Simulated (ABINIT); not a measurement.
# Rb₃Sb: electron bands

Rb₃Sb, cubic, space group Fm3̄m (No. 225), a = 8.863 Å. These bands were computed with LDA in ABINIT (a plane-wave cutoff of 1088 eV). Dots are the computed points. Zero is the top of the valence band.

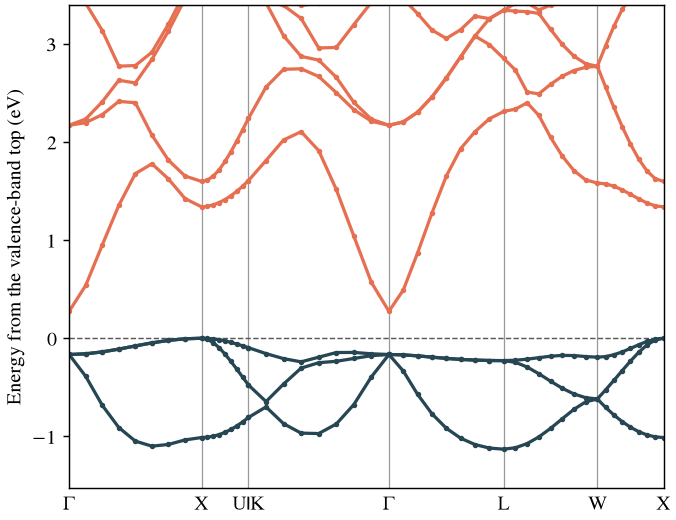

## Exercises

1. Where on the path is the highest filled state?
2. Where is the bottom of the conduction band?
3. Is the gap on this path direct, and how large is it?

## Answers

1. At X.
2. At Γ.
3. Indirect, 0.27 eV; the smallest vertical gap is 0.44 eV.

Spin–orbit coupling is left out; with Sb in the crystal it would split and shift some of these bands, gaps included. Whether Rb₃Sb takes this structure at room conditions isn't tested here.

Measured cost of this study's runs, whether or not they are used above (ABINIT, LDA, Rb3Sb, 4 atoms, cutoff 40 Ha), all on 4 MPI ranks of Arm Neoverse V1, shared host:

| run | k-mesh | wall time |
| --- | --- | --- |
| SCF | 4×4×4 | 56 s |
| bands | – | 2.6 min |

Each time is that of one step. Some steps read the files of earlier runs, which need not all be listed here.
